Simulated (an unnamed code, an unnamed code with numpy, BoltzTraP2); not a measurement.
# Carriers in CuCl, part 3 of 3

How do electrons and holes move in CuCl? Find the band edges, their curvature and the transport coefficients against doping.

unnamed code; DFT PBEsol, scalar-relativistic, plane waves, PAW.

So far, gap on the ground-state mesh (eV): step 2 (a first look on a coarse mesh) 0.335; step 3 (relaxing the structure) 0.595; step 5 (tighter thresholds) 0.597; step 7 (curvature at the band edges) 0.597.

## (8) Boltzmann transport at constant relaxation time

The bands are interpolated by star functions and summed on a fine mesh. With rigid bands and one relaxation time τ, the Seebeck coefficient is free of τ and the conductivities scale with it.

This step: DFT PBEsol, scalar-relativistic, plane waves, PAW (unnamed code with numpy post-processing).

This step gave:

```
hole density-of-states mass at 300 K     : 3.12 m_e, all valleys
electron density-of-states mass at 300 K : 0.22 m_e, all valleys; rough where light
gap used                                 : 0.5966 eV
```

Rigid bands, constant relaxation time; rows that the mesh does not resolve are left out; y agrees with x. Transport, by row, the first 40 of 47 rows:

```csv
T (K),"doping (cm^-3, + holes)",mu - E_VBM (eV),S x (uV/K),S z (uV/K),sigma/tau x (1/(Ω m s)),sigma/tau z (1/(Ω m s)),kappa_e/tau x (W/(m K s)),kappa_e/tau z (W/(m K s)),S² sigma/tau x (W/(m K² s)),S² sigma/tau z (W/(m K² s)),"R_H, B along z (cm³/C)",Lorenz number (1e-8 V²/K²),conductivity mass (m_e),minority/majority carriers,mean S with tau ~ 1/DOS (uV/K)
300,-1.00e21,1.573,-11.5,-10.4,5.22e19,6.12e19,3.81e14,4.47e14,6.91e9,6.58e9,-0.00624,2.43,0.51,5.20e-28,-2
300,-3.00e20,1.125,-20.8,-21.9,2.04e19,2.40e19,1.49e14,1.75e14,8.85e9,1.15e10,-0.0208,2.43,0.391,5.70e-20,-6.9
300,-1.00e20,0.8872,-37.5,-37.3,8.29e18,9.61e18,5.91e13,6.87e13,1.17e10,1.34e10,-0.0625,2.38,0.323,1.70e-15,-17.7
300,-3.00e19,0.7385,-72.4,-71.9,2.92e18,3.42e18,1.97e13,2.30e13,1.53e10,1.77e10,-0.208,2.25,0.274,1.80e-12,-36
300,-1.00e19,0.662,-127.8,-127.4,1.06e18,1.24e18,6.63e12,7.76e12,1.73e10,2.02e10,-0.628,2.08,0.251,1.00e-10,-83.2
300,-3.00e18,0.6102,-210.7,-210.9,3.33e17,3.91e17,1.95e12,2.28e12,1.48e10,1.74e10,-2.1,1.95,0.24,2.60e-9,-160.3
300,-1.00e18,0.5754,-298.3,-298.7,1.13e17,1.32e17,6.41e11,7.49e11,1.01e10,1.18e10,-6.29,1.89,0.236,3.00e-8,-245.3
300,-1.00e17,0.5129,-493.4,-493.8,1.14e16,1.34e16,6.36e10,7.44e10,2.78e9,3.26e9,-62.8,1.86,0.234,3.30e-6,-439.1
300,1.00e17,0.1869,838.2,862.8,1.28e15,1.43e15,7.51e9,9.52e9,9.03e8,1.06e9,109,2.05,2.12,3.40e-6,779.9
300,1.00e18,0.1273,639.9,664.5,1.28e16,1.43e16,7.44e10,9.44e10,5.26e9,6.30e9,10.9,2.03,2.12,3.40e-8,585.5
300,3.00e18,0.0988,545.4,570,3.85e16,4.28e16,2.23e11,2.83e11,1.15e10,1.39e10,3.63,2.03,2.12,3.70e-9,491.1
300,1.00e19,0.0672,442.2,466.9,1.28e17,1.43e17,7.46e11,9.45e11,2.51e10,3.11e10,1.08,2.03,2.12,3.30e-10,388.1
300,3.00e19,0.0376,349.1,373.9,3.83e17,4.30e17,2.24e12,2.84e12,4.66e10,6.00e10,0.357,2.04,2.12,3.50e-11,295.7
300,1.00e20,0.0024,250.6,275.4,1.26e18,1.45e18,7.55e12,9.55e12,7.89e10,1.10e11,0.103,2.08,2.14,2.70e-12,199.2
300,3.00e20,-0.037,169.9,193,3.63e18,4.47e18,2.30e13,2.92e13,1.05e11,1.67e11,0.0314,2.14,2.16,2.00e-13,122.8
300,1.00e21,-0.1002,102.9,113.2,1.13e19,1.60e19,7.53e13,1.02e14,1.19e11,2.06e11,0.00855,2.19,2.19,5.10e-15,66.9
600,-1.00e21,1.569,-23.4,-21.1,5.20e19,6.09e19,7.56e14,8.81e14,2.84e10,2.72e10,-0.00625,2.42,0.513,3.00e-14,-4.1
600,-3.00e20,1.119,-41.9,-43.3,2.03e19,2.38e19,2.88e14,3.39e14,3.55e10,4.46e10,-0.0209,2.37,0.394,5.90e-10,-14.9
600,-1.00e20,0.8768,-73.9,-74,8.11e18,9.42e18,1.10e14,1.29e14,4.43e10,5.16e10,-0.0629,2.26,0.33,1.90e-7,-36.1
600,-3.00e19,0.7193,-133,-132.3,2.78e18,3.25e18,3.46e13,4.04e13,4.92e10,5.68e10,-0.21,2.07,0.288,1.40e-5,-81.7
600,-1.00e19,0.6278,-207.9,-207.2,9.86e17,1.15e18,1.16e13,1.35e13,4.26e10,4.96e10,-0.632,1.96,0.271,2.40e-4,-150.2
600,-3.00e18,0.5521,-302.3,-301.8,3.05e17,3.57e17,3.61e12,4.24e12,2.79e10,3.25e10,-2.1,1.98,0.263,0.0034,-242.7
600,-1.00e18,0.4927,-387.5,-386.2,1.06e17,1.24e17,1.65e12,2.02e12,1.59e10,1.85e10,-6.08,2.64,-,0.031,-331.5
600,-1.00e17,0.4162,-427.7,-414.5,2.65e16,3.13e16,2.19e12,2.92e12,4.85e9,5.38e9,-22.7,14.4,-,0.59,-453.5
600,1.00e17,0.3887,-332.6,-302.6,1.74e16,2.09e16,3.08e12,4.09e12,1.93e9,1.91e9,-30.3,30.6,-,0.59,-496
600,1.00e18,0.3138,421.9,468.2,1.54e16,1.99e16,3.46e12,4.29e12,2.73e9,4.37e9,-4.15,36.9,-,0.033,-550.9
600,3.00e18,0.2584,604.6,628.2,3.58e16,4.76e16,1.82e12,2.26e12,1.31e10,1.88e10,2.28,8.24,2.13,0.0038,-274.2
600,1.00e19,0.1961,544.3,563.2,1.15e17,1.54e17,1.77e12,2.33e12,3.42e10,4.89e10,0.903,2.54,2.2,3.50e-4,293.9
600,3.00e19,0.1386,454.1,472.4,3.44e17,4.62e17,4.15e12,5.58e12,7.10e10,1.03e11,0.307,2.01,2.2,3.80e-5,371.1
600,1.00e20,0.0739,352.7,370.2,1.14e18,1.54e18,1.34e13,1.81e13,1.42e11,2.11e11,0.0914,1.95,2.21,3.30e-6,292.6
600,3.00e20,0.0102,263.1,278.6,3.38e18,4.67e18,3.98e13,5.46e13,2.34e11,3.62e11,0.0297,1.96,2.22,3.20e-7,207.1
600,1.00e21,-0.0741,173.7,183.7,1.09e19,1.58e19,1.31e14,1.87e14,3.28e11,5.33e11,0.00853,1.99,2.25,1.90e-8,123.9
900,-3.00e20,1.109,-62.5,-63.9,2.00e19,2.36e19,4.14e14,4.86e14,7.80e10,9.62e10,-0.021,2.3,0.399,1.90e-6,-23.9
900,-1.00e20,0.859,-107.1,-107.6,7.88e18,9.17e18,1.53e14,1.80e14,9.03e10,1.06e11,-0.0633,2.16,0.339,1.40e-4,-57.3
900,-3.00e19,0.6874,-179.1,-178.7,2.64e18,3.08e18,4.92e13,5.82e13,8.49e10,9.86e10,-0.211,2.08,0.304,0.0043,-120.5
900,-1.00e19,0.5794,-252.3,-250.4,9.69e17,1.13e18,2.30e13,2.88e13,6.17e10,7.11e10,-0.598,2.7,-,0.049,-195.6
900,-3.00e18,0.5028,-291,-281.7,4.23e17,4.99e17,2.30e13,3.15e13,3.59e10,3.96e10,-1.34,6.4,-,0.32,-265.5
900,-1.00e18,0.4726,-281.5,-263.7,3.07e17,3.64e17,2.75e13,3.83e13,2.43e10,2.53e10,-1.78,10.6,-,0.67,-295.2
900,-1.00e17,0.4584,-265.9,-242.3,2.66e17,3.18e17,3.05e13,4.26e13,1.88e10,1.87e10,-1.98,13.5,-,0.96,-309.3
900,1.00e17,0.4552,-261.1,-236.1,2.58e17,3.09e17,3.12e13,4.36e13,1.76e10,1.72e10,-2.03,14.3,-,0.96,-312.4
```

Mean of the diagonal. Table of Seebeck coefficient by p-type doping:

| p-type doping (cm^-3) | 300 K (μV/K) | 600 K (μV/K) | 900 K (μV/K) |
| --- | --- | --- | --- |
| 1.0e17 | 846 | -323 | -253 |
| 1.0e18 | 648 | 437 | -223 |
| 3.0e18 | 554 | 612 | -122 |
| 1.0e19 | 450 | 551 | 250 |
| 3.0e19 | 357 | 460 | 456 |
| 1.0e20 | 259 | 358 | 410 |
| 3.0e20 | 178 | 268 | 322 |
| 1.0e21 | 106 | 177 | 226 |

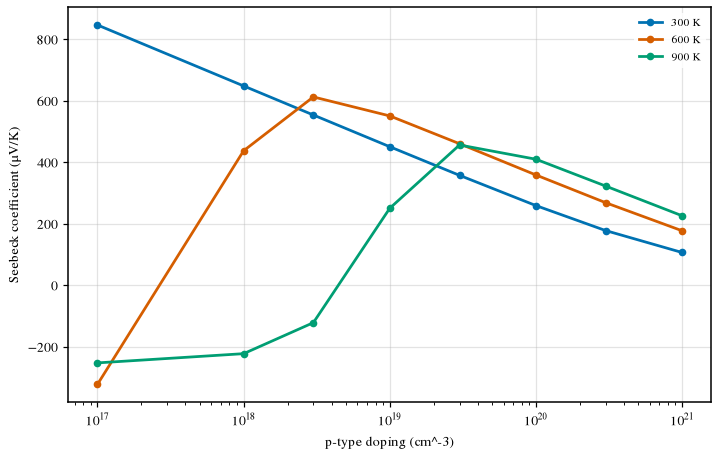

Seebeck coefficient against p-type doping.

The density of states has structure finer than the step of the table below, so its rows give means over 0.25 eV, whole bins alone (the curve runs from -1.5 to 2.08 eV). Peaks (eV: height): -1.300: 14.8, -1.160: 11.7, -0.920: 10.7.

Table of density of states by energy, zero at the valence-band maximum; means over each step:

```
energy (eV)  density of states (states/eV/cell)
      -1.25                                10.7
      -1.00                                9.24
      -0.75                                9.34
      -0.50                                5.15
      -0.25                                2.27
       0.00                               0.383
       0.25                                   0
       0.50                              7.4e-4
       0.75                              0.0260
       1.00                              0.0613
       1.25                              0.0983
       1.50                               0.143
       1.75                               0.194
```

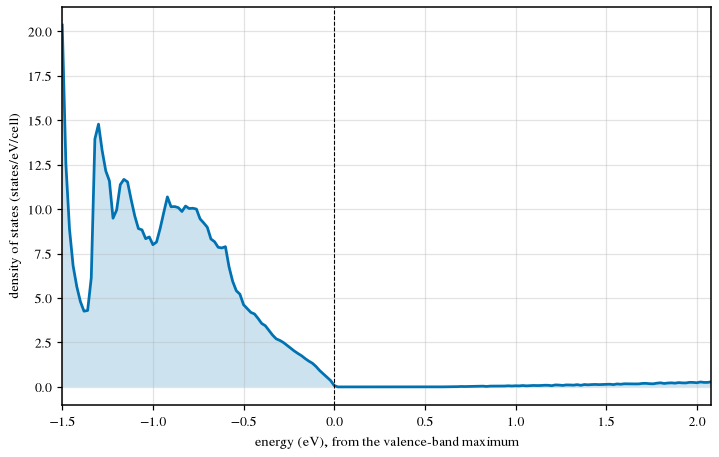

Density of states against energy.

The hot, lightly doped rows show conduction by both carriers. Its onset is set by the gap, which a semilocal level does not get right.

Settings: bands on 18×18×10 points, 1428 star functions (5 a point), sums on 108×108×55; no shift of the gap.

The thermal density-of-states mass of electrons, 0.22 mₑ, agrees with 0.21 mₑ from the curvature and the valley count.

## (9) BoltzTraP2

BoltzTraP2 reads the same dense bands, as an independent check.

This step: DFT PBEsol, scalar-relativistic, plane waves, PAW; rigid bands, constant relaxation time (BoltzTraP2 26.3.1).

Command:

```
$ btp2 -vv -n 2 interpolate -m 10 -e -0.1 -E 0.1 boltztrap.boltztrap
$ btp2 -vv -n 2 integrate interpolation.bt2 300:801:250
```

Numbers of over 12 decimals in the logs are rounded to 6 here.

The program printed:

```text
[... loader messages cut ...]
INFO    │ successfully loaded a VASP calculation
INFO    │ Fermi energy: 0.311075
INFO    │ Number of independent second-order linear response tensors: 2
INFO    │ Nvalence (before BANDANA) = 52.0
INFO    │ BANDANA output
INFO    │ 16 0.223691 0.237114 True
INFO    │ 17 0.226912 0.237114 True
INFO    │ 18 0.228350 0.240245 True
INFO    │ 19 0.232596 0.242876 True
INFO    │ 20 0.239308 0.262472 True
INFO    │ 21 0.240631 0.278081 True
INFO    │ 22 0.249455 0.286275 True
INFO    │ 23 0.251061 0.297801 True
INFO    │ 24 0.261125 0.300111 True
INFO    │ 25 0.262608 0.300111 True
INFO    │ 26 0.322035 0.471592 True
INFO    │ 27 0.387502 0.484799 True
INFO    │ Nvalence (after BANDANA chops off low and high lying bands) = 20.0
INFO    │ there are 222 irreducible k points in the input
INFO    │ 2220 irreducible k points have been requested
INFO    │ 24 unique rotations
INFO    │ 53280 total k points in the sphere
INFO    │ 2600 irreducible k points have been generated
INFO    │ the interpolation took 0.325 s
INFO    │ about to save the results to <dir>
INFO    │ saving the results took 0.138 s
INFO    │ successfully loaded a BT2 calculation
INFO    │ Fermi energy: 0.311075
INFO    │ sucessfully loaded interpolation.bt2
INFO    │ rebuilding the bands took 1.09 s
INFO    │ computing the DOS took 0.482 s
INFO    │ smoothing the DOS took 0.000401 s
INFO    │ Temperatures: [300. 550. 800.]
INFO    │ Fermi level from DFT: 0.311075
INFO    │ Refined Fermi level: 0.311071
INFO    │ Intrinsic chemical potential for each T: [0.31107122 0.31107122 0.3162367 ]
INFO    │ Chemical potentials: [0.24718441 0.24765941 0.2481344  0.2486094  0.24908439 0.24955939
INFO    │  ...
INFO    │ computing the FD moments took 0.0827 s
INFO    │ trace output file: interpolation.trace
INFO    │ conductivity/seebeck output file: interpolation.condtens
INFO    │ Hall coefficient output file: interpolation.halltens
INFO    │ JSON output file: interpolation.btj
```

The job ended after 4.4 s (2 threads of Intel Xeon 6975P-C (Granite Rapids), shared host; peak memory 0.62 GiB).

Resolved: 1.6 or more steps of the interpolation mesh to the thermal or Fermi wavevector, and some 400 points in the thermal shell; interpolated between the rows of .condtens and .halltens to the stated doping; y agrees with x. Transport, by row:

```
T (K)  doping (cm^-3, + holes)  mu - E_VBM (eV)  S x (uV/K)  S z (uV/K)  sigma/tau x (1/(Ω m s))  sigma/tau z (1/(Ω m s))  kappa_e/tau x (W/(m K s))  kappa_e/tau z (W/(m K s))  R_H xyz, B along z (cm³/C)  resolved by the mesh
  300                 -1.00e21            1.573        -8.8          -8                  5.21e19                  6.19e19                    3.79e14                    4.37e14                    -0.00627                   yes
  300                 -3.00e20            1.126       -21.1       -24.8                  1.99e19                  2.44e19                    1.52e14                    1.72e14                     -0.0214                   yes
  300                 -1.00e20           0.8862         -32       -30.2                  8.24e18                  9.84e18                    6.02e13                    6.83e13                      -0.063                    no
  300                 -3.00e19            0.739       -72.5       -73.3                  2.86e18                  3.15e18                    2.03e13                    2.47e13                      -0.212                    no
  300                 -1.00e19           0.6625      -124.4      -123.1                  1.08e18                  1.29e18                    6.57e12                    7.26e12                      -0.615                    no
  300                 -1.00e18           0.5772      -303.4      -301.1                  1.15e17                  1.37e17                    6.25e11                    7.32e11                       -6.16                    no
  300                  1.00e18           0.1274         643       662.9                  1.26e16                  1.44e16                    7.25e10                    9.56e10                        10.7                   yes
  300                  1.00e19           0.0673       445.3       465.5                  1.26e17                  1.44e17                    7.29e11                    9.60e11                        1.06                   yes
  300                  3.00e19           0.0377         352       372.7                  3.76e17                  4.34e17                    2.20e12                    2.88e12                       0.351                   yes
  300                  1.00e20           0.0023         253       274.8                  1.24e18                  1.46e18                    7.44e12                    9.64e12                       0.102                   yes
  300                  3.00e20          -0.0372       171.6       192.4                  3.62e18                  4.52e18                    2.27e13                    2.92e13                      0.0313                   yes
  300                  1.00e21          -0.1002       102.6       112.3                  1.13e19                  1.61e19                    7.49e13                    1.03e14                     0.00852                   yes
  550                 -1.00e21             1.57       -22.2       -18.8                  5.19e19                  6.09e19                    6.97e14                    8.10e14                    -0.00627                   yes
  550                 -3.00e20            1.121       -38.9       -39.8                  2.02e19                  2.39e19                    2.66e14                    3.12e14                      -0.021                   yes
  550                 -1.00e20           0.8789       -67.3       -66.5                  8.17e18                  9.55e18                    1.02e14                    1.19e14                     -0.0627                   yes
  550                 -3.00e19            0.724      -124.7      -125.6                  2.81e18                  3.22e18                    3.26e13                    3.84e13                       -0.21                    no
  550                 -1.00e19           0.6356      -196.3      -194.4                  1.00e18                  1.17e18                    1.09e13                    1.28e13                      -0.626                   yes
  550                 -1.00e18           0.5086      -381.2      -378.7                  1.06e17                  1.24e17                    1.20e12                    1.43e12                       -6.17                   yes
  550                  1.00e18           0.2817       619.6       648.5                  1.27e16                  1.66e16                    1.23e12                    1.50e12                        3.85                   yes
  550                  1.00e19           0.1726       535.2       553.2                  1.16e17                  1.54e17                    1.35e12                    1.82e12                       0.927                   yes
  550                  3.00e19           0.1198       442.3         460                  3.47e17                  4.62e17                    3.74e12                    5.07e12                        0.31                   yes
  550                  1.00e20           0.0601       340.7       357.8                  1.15e18                  1.54e18                    1.24e13                    1.68e13                       0.092                   yes
  550                  3.00e20          7.00e-4       251.6       266.8                  3.41e18                  4.68e18                    3.70e13                    5.08e13                      0.0299                   yes
  550                  1.00e21          -0.0797       163.7       173.3                  1.10e19                  1.59e19                    1.22e14                    1.75e14                     0.00854                   yes
  800                 -1.00e21            1.564       -31.8       -28.4                  5.18e19                  6.05e19                    1.00e15                    1.16e15                    -0.00627                   yes
  800                 -3.00e20            1.113       -56.1         -57                  2.00e19                  2.37e19                    3.74e14                    4.40e14                      -0.021                   yes
  800                 -1.00e20           0.8658         -96       -96.5                  7.98e18                  9.31e18                    1.39e14                    1.63e14                      -0.063                   yes
  800                 -3.00e19           0.6996      -165.6      -166.4                  2.69e18                  3.12e18                    4.37e13                    5.13e13                       -0.21                    no
  800                 -1.00e19           0.5959      -243.5      -242.7                  9.57e17                  1.11e18                    1.64e13                    1.98e13                      -0.621                   yes
  800                 -1.00e18           0.4667      -325.6      -312.2                  1.91e17                  2.25e17                    1.28e13                    1.76e13                       -3.02                    no
  800                  1.00e18           0.4115      -214.8      -172.3                  1.04e17                  1.27e17                    2.01e13                    2.76e13                       -4.51                   yes
  800                  1.00e19           0.2952       441.7       476.7                  1.27e17                  1.76e17                    1.74e13                    2.14e13                      0.0481                   yes
  800                  3.00e19           0.2199       478.5       494.3                  3.33e17                  4.70e17                    1.09e13                    1.40e13                       0.254                   yes
  800                  1.00e20            0.135       393.5       405.9                  1.09e18                  1.55e18                    1.81e13                    2.50e13                      0.0868                   yes
  800                  3.00e20           0.0538       303.2       314.4                  3.23e18                  4.64e18                    4.93e13                    6.94e13                      0.0289                   yes
  800                  1.00e21          -0.0474       208.5       216.7                  1.05e19                  1.55e19                    1.61e14                    2.32e14                     0.00846                   yes
```

Where its mesh resolves the carriers it lies within 3 µV/K of the own sums, in the mean over directions.

## (10) Outcome

```
gap                                                      : 0.597 eV, direct
valence-band maximum                                     : Γ
conduction-band minimum                                  : Γ
electron masses (mₑ)                                     : 0.19, 0.22, 0.22
hole masses along [100], from the top branch down (mₑ)   : 3.16, 0.328, 3.59
hole masses along [001], from the top branch down (mₑ)   : 1.99, 1.99, 0.27
Seebeck coefficient at 300 K, n-type 1e19 cm⁻³ (x, y, z) : -128, -128, -127 µV/K
Seebeck coefficient at 300 K, p-type 1e19 cm⁻³ (x, y, z) : 442, 442, 467 µV/K
```

What this shows: CuCl has a direct gap of 0.60 eV at this level, from Γ to Γ, with conductivity masses of 0.21 mₑ (from the curvature) for electrons and 2.1 mₑ (thermal average) for holes. The valence top is 2-fold degenerate, so holes have several branches whose masses depend on direction. At 1e20 cm⁻³ and 300 K the power factor over τ is larger for holes, by a factor of 7.3; equal relaxation times are assumed, which favours heavy bands. At low doping and high temperature, carriers excited across this gap cut the Seebeck coefficient and raise the Lorenz number. BoltzTraP2 and the finer own interpolation differ by 1 µV/K in the median over 8 shared points, 3 at most. Between 1e17 and 1e18 cm⁻³ the Seebeck coefficient of holes falls by 198 µV/K, the (k/e) ln 10 = 198 µV/K a decade of a non-degenerate gas. Semilocal functionals usually give gaps that are too small, and light masses that are too light along with them.

[Launcher and loader lines and one remark on files are left out of these logs.]

[Logs are printed without paths, hosts, clocks, repeated set-up lines and the standing remarks that a program may print on its own settings, such as how far it seeks lower states.]

[Hosts, paths, dates, database ids (printed as entryN), source tags and the programs' standing remarks are cut or masked in the printed files.]
